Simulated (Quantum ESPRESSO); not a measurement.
# Structure of VClO

VClO in the orthorhombic space group Pmmn, a = 3.148 Å, b = 3.798 Å and c = 7.149 Å. This is the relaxed structure, by LDA in Quantum ESPRESSO.

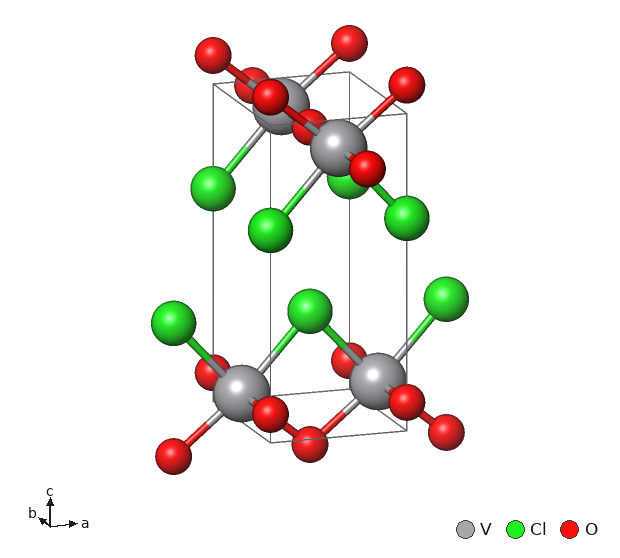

The frame is the conventional cell. Atoms beyond the cell are drawn where they complete the neighbours of those inside.

Around each V lie four O and two Cl, at the corners of a distorted octahedron, four at 1.90–2.03 Å and two at 2.33 Å. Each Cl is bound to two V. Each O is bound to four V. The bonds drawn link the atoms into layers; none run from one layer to the next.

The conventional cell holds 2 formula units in 85.5 Å³, which makes a density of 3.98 g/cm³.

The run (Quantum ESPRESSO's pw.x, cell relaxation, LDA, spin-polarised, VClO, 6 atoms, k-mesh 8×8×4, cutoff 612.3 eV) took 17 min on 8 MPI ranks of Arm Neoverse V2, shared host.

[This study's Quantum ESPRESSO runs used version 7.5.]
